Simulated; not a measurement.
**Single-point calculation of RbLaS2**

The run: single-point calculation of RbLaS2 (R-3m, 4 atoms in the cell). Method and program: DFT, PBEsol, all-electron LAPW, scalar-relativistic; levels at fixed fractional wave vectors of a strained or displaced cell, no spin polarisation.

The structure derives from an entry of the Crystallography Open Database. It belongs to a series of runs on one base structure; here: under -2 GPa.

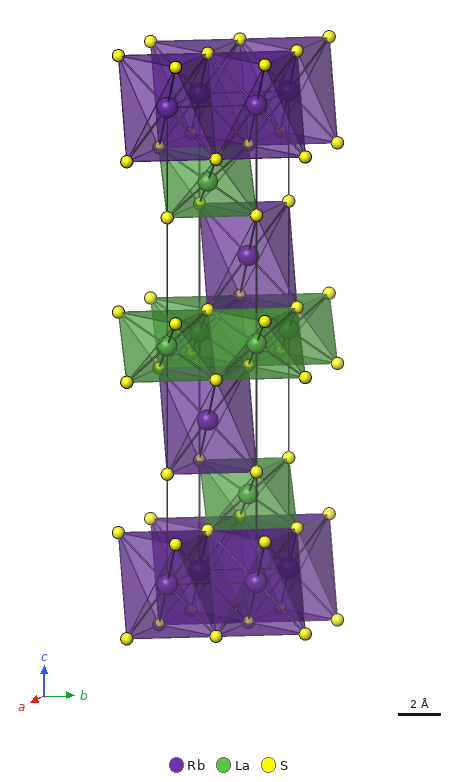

*The structure (polyhedral view of the cell 3 times as large as that of the calculation, set on its symmetry axes, seen slightly off an axis; polyhedra are completed across the faces of the cell).*

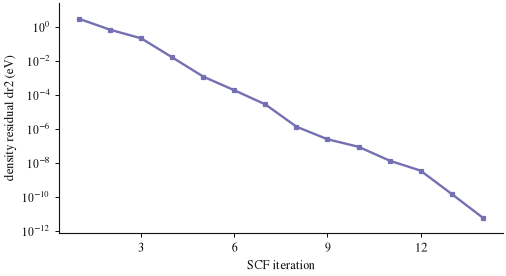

*Convergence of the self-consistent field: density residual dr2 against the SCF iteration.*

The residual falls at every step.

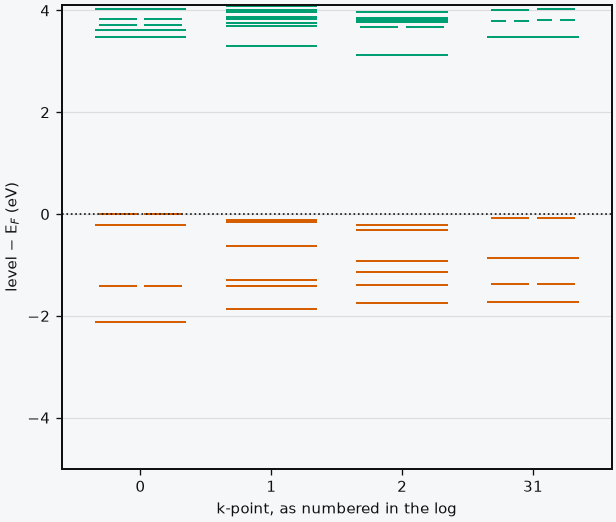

*Kohn–Sham levels near the Fermi level (dotted) at the few k-points that the log prints; levels within 0.02 eV of each other stand side by side.*

Among these points the highest filled and lowest empty levels are 3.13 eV apart; the gap on the full mesh, 2.61 eV, has an edge at a point that isn't printed.

The input that produced these results follows, with the program's output.

### Input file
```yaml
crystal:
  lattice:
    - [2.16794023536, 1.25166087847, 7.73509078884]
    - [-2.16794023536, 1.25166087847, 7.73509078884]
    - [0.0, -2.50332175695, 7.73509078884]
  atoms:
    - { symbol: Rb, position: [0.0, 0.0, 0.0] }
    - { symbol: La, position: [0.5, 0.5, 0.5] }
    - { symbol: S, position: [0.231175717652, 0.231175717652, 0.231175717652] }
    - { symbol: S, position: [0.768824282348, 0.768824282348, 0.768824282348] }
kpoints:
  mp_grid: { grid: [6, 6, 6] }
scf:
  occupations: { method: fixed }
  convergence: { dr2_threshold: 1.0e-10 }
hamiltonian:
  xc: pbesol
  pseudopotentials: { kind: all_electron, lapw: { basis_error: 0.0005 } }
output:
  forces: true
  stress: true
  eigenstates:
    kpoints:
      - [0.0, 0.0, 0.0]
      - [0.0, 0.5, 0.5]
      - [0.5, 0.0, 0.5]
      - [0.5, 0.5, 0.0]
      - [-0.217868075, -0.217870608, 0.519203932]
      - [-0.217868075, 0.519203932, -0.217870608]
      - [0.519203932, -0.217868075, -0.217870608]
      - [-0.5, -0.5, -0.5]
      - [-0.5, 0.0, 0.0]
      - [0.0, -0.5, 0.0]
      - [0.0, 0.0, -0.5]
  eigenvalues: true
```

Run as:
```bash
dft run input.yaml --threads 1 --pin off --max-ram 3072MiB --backend cpu --events-out ev --progress --plain --runs-dir out
```

### What the program printed
```
LAPW: plane waves up to 6.911 Å⁻¹, error target 5.0e-4 eV per atom; small_component_spin mean_spin; S in spheres of 1.352 Å, 14 of its electrons in bands, Dirac shells []; Rb in spheres of 1.565 Å, 27 of its electrons in bands, Dirac shells []; La in spheres of 1.565 Å, 29 of its electrons in bands, Dirac shells [] (how accurate: hamiltonian.pseudopotentials.lapw.basis_error, Limitations)
Engine: dft, x86_64-unknown-linux-gnu
Pseudopotentials: kind: all_electron
Pseudopotential: Rb, LAPW, valence charge 27, lapw/all_electron/scalar/gaussian/Rb, Koelling and Harmon's equation, gaussian nucleus
Pseudopotential: La, LAPW, valence charge 29, lapw/all_electron/scalar/gaussian/La, Koelling and Harmon's equation, gaussian nucleus
Pseudopotential: S, LAPW, valence charge 14, lapw/all_electron/scalar/gaussian/S, Koelling and Harmon's equation, gaussian nucleus
Functional definition: PBEsol
  exchange = pbesol_x
  correlation = pbesol_c
davidson cushion auto → on  (no smearing: the cushion is to keep the highest requested band from converging to the state above it; pin scf.eigensolver.cushion to override)
Crystal: 4 atoms, lattice volume = 125.936 Å³
Basis set: ecut = 181.9815457949859 eV, 689 PW (Γ), FFT grids on a1−a3, a2−a3, a3, exchange–correlation at level 2
Bands: 51, of which v1, the nominal top of the filled ones, is band 42 counted from 1 (41 counted from 0)
Symmetry: 12 space group operations
Space group: R-3m (ITA 166), of the structure as read, at distance tolerance 5.0e-5 Å
k-points: 32 of 216
Non-local potential: Rb, projectors of the file, none
Non-local potential: La, projectors of the file, none
Non-local potential: S, projectors of the file, none
Initial density: superposition of atomic densities (chi_scale 0.1, normalization cell, long waves kept (reshape's long-wave potential 0.28 eV rms))
Initial wavefunctions: plane waves of lowest kinetic energy (no species holds an atomic orbital)
Functional: x = pbesol(κ = 0.804, μ = 0.12345679012345678), c = pbesol(β = 0.046)
iter 1 solved again at ethr=3.56e-3 eV; its pass at ethr=1.00e-1 eV (dr2=2.99e0 eV) is discarded
SCF iter   1: F=—  HF=-333791.373618 eV  |F-HF|=—  |Δ(HF+E_count)|=         —  Δρ=2.92e-2  dr2=2.99e0  ethr=3.56e-3  ⟨swp⟩=2.0  Hψ=10398  notcnv=0
preconditioner: auto → Resta (q_TF=auto, 2.550 Å⁻¹)  ε∞=3.6  [insulator: Δε(μ)=3.482 eV  Ē_g=10.832 eV  n_scr=36 (ndim 8)  ℏωp=17.5 eV  f_vac=0.101  ε∞_Penn≈3.6]
SCF iter   2: F=—  HF=-333790.405602 eV  |F-HF|=—  |Δ(HF+E_count)|=   9.68e-1  Δρ=1.23e-2  dr2=6.81e-1  ethr=3.56e-3  ⟨swp⟩=2.1  Hψ=4996  notcnv=0
SCF iter   3: F=—  HF=-333790.310917 eV  |F-HF|=—  |Δ(HF+E_count)|=   9.47e-2  Δρ=7.73e-3  dr2=2.13e-1  ethr=8.10e-4  ⟨swp⟩=2.7  Hψ=5302  notcnv=0
iter 4 solved again at ethr=1.92e-5 eV; its pass at ethr=2.54e-4 eV (dr2=1.61e-2 eV) is discarded
SCF iter   4: F=—  HF=-333790.289018 eV  |F-HF|=—  |Δ(HF+E_count)|=         —  Δρ=2.10e-3  dr2=1.61e-2  ethr=1.92e-5  ⟨swp⟩=2.0  Hψ=8789  notcnv=0
the basis was enlarged: its passes take 546.8 KiB over the memory plan, 1 of 1 planned eigensolver slots
SCF iter   5: F=—  HF=-333790.290272 eV  |F-HF|=—  |Δ(HF+E_count)|=   1.25e-3  Δρ=7.88e-4  dr2=1.19e-3  ethr=1.91e-5  ⟨swp⟩=3.0  Hψ=5685  notcnv=0
SCF iter   6: F=—  HF=-333790.291414 eV  |F-HF|=—  |Δ(HF+E_count)|=   1.14e-3  Δρ=2.71e-4  dr2=1.88e-4  ethr=1.41e-6  ⟨swp⟩=3.2  Hψ=5764  notcnv=0
SCF iter   7: F=—  HF=-333790.291612 eV  |F-HF|=—  |Δ(HF+E_count)|=   1.98e-4  Δρ=1.05e-4  dr2=2.76e-5  ethr=2.24e-7  ⟨swp⟩=3.4  Hψ=5837  notcnv=0
SCF iter   8: F=—  HF=-333790.291678 eV  |F-HF|=—  |Δ(HF+E_count)|=   6.59e-5  Δρ=2.32e-5  dr2=1.36e-6  ethr=3.28e-8  ⟨swp⟩=4.0  Hψ=5986  notcnv=0
SCF iter   9: F=—  HF=-333790.291679 eV  |F-HF|=—  |Δ(HF+E_count)|=   1.09e-6  Δρ=9.65e-6  dr2=2.47e-7  ethr=1.62e-9  ⟨swp⟩=3.9  Hψ=5965  notcnv=0
SCF iter  10: F=—  HF=-333790.291679 eV  |F-HF|=—  |Δ(HF+E_count)|=   2.30e-7  Δρ=5.08e-6  dr2=8.90e-8  ethr=2.94e-10  ⟨swp⟩=3.4  Hψ=5774  notcnv=0
SCF iter  11: F=—  HF=-333790.291679 eV  |F-HF|=—  |Δ(HF+E_count)|=   3.03e-8  Δρ=2.06e-6  dr2=1.37e-8  ethr=1.06e-10  ⟨swp⟩=3.4  Hψ=5824  notcnv=0
SCF iter  12: F=—  HF=-333790.291679 eV  |F-HF|=—  |Δ(HF+E_count)|=   9.37e-9  Δρ=1.10e-6  dr2=3.52e-9  ethr=1.63e-11  ⟨swp⟩=3.0  Hψ=5746  notcnv=0
SCF iter  13: F=—  HF=-333790.291679 eV  |F-HF|=—  |Δ(HF+E_count)|=   1.75e-9  Δρ=2.48e-7  dr2=1.51e-10  ethr=1.09e-11 (applied; sched 4.19e-12)  ⟨swp⟩=3.0  Hψ=5441  notcnv=0
SCF iter  14: F=-333790.291679 eV  HF=-333790.291679 eV  |F-HF|=1.75e-10  |Δ(HF+E_count)|=  1.16e-10  Δρ=4.30e-8  dr2=6.10e-12  ethr=1.06e-11 (applied; sched 1.00e-12)  ⟨swp⟩=2.2  Hψ=5352  notcnv=0
SCF 1 converged in 14 iterations: F = -333790.291679 eV  dr2 = 6.10e-12
NSCF: frozen V_eff on 11 k-points
SCF converged after 14 iterations
Free energy (F): -333790.291679 eV
Harris-Foulkes:  -333790.291679 eV  (|F-HF|=1.75e-10)
Internal energy: -333790.291679 eV  (E = F + TS)
E sigma→0 (E₀):  -333790.291679 eV
Fermi energy:    6.495894 eV
--- Per-component energies (eV) ---
  E_band       = -7829.646215
  E_kinetic    = 351842.427784
  E_xc         = -9516.061400
  E_electrostatic = -676116.658064  (all electrons and nuclei)
  E_smearing   = -0.000000  (= −TS)
  E_closure    = 0.000000  (closes the sum)
  E_atoms      = -333767.694001  (free atoms, spherical and without spin; not in F)
  Σ components = -333790.291679   (vs F -333790.291679, Δ=0.00e0)
  Basis errors (estimates in eV, not in F): energy 2.3e-4 per atom: plane waves 2.1e-4 (1.2e-4 summed), levels above the bands 0.0e0, relativity 1.9e-8, radial functions 2.1e-5, core shells 1.5e-10; eigenvalues (radial functions only) 1.3e-6; not estimated: angular momenta, meshes, grids; target (lapw.basis_error) 5.0e-4; muffin-tin radii S 1.352 Å, Rb 1.565 Å, La 1.565 Å
--- Forces (eV/Å), atoms counted from 1 ---
  atom   1  Rb    -0.00000000    -0.00000000     0.00000000
  atom   2  La    -0.00000000     0.00000000     0.00000000
  atom   3  S     -0.00000000    -0.00000000     0.00214925
  atom   4  S      0.00000000     0.00000000    -0.00214925
  max |Σ_I F_I| component: 2.17e-30 eV/Å
--- Stress (GPa, compression-positive) ---
       -1.984561       0.000000      -0.000000
        0.000000      -1.984561       0.000000
       -0.000000       0.000000      -1.986269
  P = ⅓ Tr σ = -1.9851 GPa (-19.851 kbar)
--- Band table (eV; the first three rows and the last of 32) ---
  k-point 0: bands = ["-284.5635", "-250.7915", "-211.6631", "-211.6631", "-211.6488", "-196.3254", "-196.3254", "-184.4987", "-184.4726", "-184.4726", "-141.3802", "-141.3802", "-141.3747", "-141.3747", "-141.3747", "-141.3747", "-91.0788", "-91.0788", "-91.0674", "-91.0674", "-91.0646", "-88.6547", "-88.6448", "-88.6448", "-88.6154", "-88.6154", "-24.4126", "-19.0748", "-8.4247", "-7.9886", "-7.9886", "-4.0508", "-3.7310", "-3.0979", "-3.0979", "-2.6057", "4.3782", "5.0744", "5.0744", "6.2844", "6.4959", "6.4959", "9.9839", "10.1213", "10.2136", "10.2136", "10.3193", "10.3193", "10.5155", "10.6364", "10.7511"]
  k-point 1: bands = ["-284.5635", "-250.7915", "-211.6631", "-211.6631", "-211.6488", "-196.3254", "-196.3254", "-184.4987", "-184.4726", "-184.4726", "-141.3802", "-141.3802", "-141.3747", "-141.3747", "-141.3747", "-141.3747", "-91.0788", "-91.0788", "-91.0674", "-91.0674", "-91.0646", "-88.6547", "-88.6448", "-88.6448", "-88.6154", "-88.6154", "-24.4054", "-19.0694", "-8.3742", "-8.1575", "-8.0131", "-3.8915", "-3.7364", "-3.1201", "-3.1177", "-2.7299", "4.6360", "5.0832", "5.1935", "5.8677", "6.3499", "6.3717", "9.7903", "10.1989", "10.2529", "10.3307", "10.3718", "10.4653", "10.5010", "10.5763", "10.6547"]
  k-point 2: bands = ["-284.5635", "-250.7915", "-211.6631", "-211.6631", "-211.6488", "-196.3254", "-196.3254", "-184.4987", "-184.4726", "-184.4726", "-141.3802", "-141.3802", "-141.3747", "-141.3747", "-141.3747", "-141.3747", "-91.0788", "-91.0788", "-91.0674", "-91.0674", "-91.0646", "-88.6547", "-88.6448", "-88.6448", "-88.6154", "-88.6154", "-24.3911", "-19.0584", "-8.4698", "-8.2498", "-8.0615", "-3.9573", "-3.5168", "-3.1566", "-3.1000", "-2.9085", "4.7532", "5.1022", "5.3657", "5.5793", "6.1855", "6.2760", "9.6234", "10.1639", "10.1754", "10.2625", "10.3101", "10.3460", "10.4581", "10.6025", "11.4955"]
  k-point 31: bands = ["-284.5635", "-250.7915", "-211.6631", "-211.6631", "-211.6488", "-196.3254", "-196.3254", "-184.4987", "-184.4726", "-184.4726", "-141.3802", "-141.3802", "-141.3747", "-141.3747", "-141.3747", "-141.3747", "-91.0788", "-91.0788", "-91.0674", "-91.0674", "-91.0646", "-88.6547", "-88.6448", "-88.6448", "-88.6154", "-88.6154", "-24.4126", "-19.0749", "-8.4204", "-7.9886", "-7.9886", "-4.2940", "-3.2524", "-3.0981", "-3.0981", "-2.8581", "4.7696", "5.1136", "5.1136", "5.6360", "6.4144", "6.4144", "9.9712", "10.2899", "10.2899", "10.3070", "10.3070", "10.5012", "10.5155", "10.6129", "10.7136"]
```

### Key numbers

| quantity | value |
| --- | --- |
| outcome | converged |
| space group (tolerance 0.01 Å) | R-3m (166) |
| electrons in bands (core shells apart) | 84 |
| free energy | −333790.2917 eV |
| Fermi energy | 6.496 eV |
| gap on the k-point mesh | 2.61 eV |
| pressure | −1.99 GPa |
| largest force (length of the vector) | 0.002 eV/Å |
| hardware | 1 thread of Intel Xeon (Granite Rapids), 64 GiB of memory available, shared host |
| wall time | 29 s |
| peak memory | 0.51 GiB |
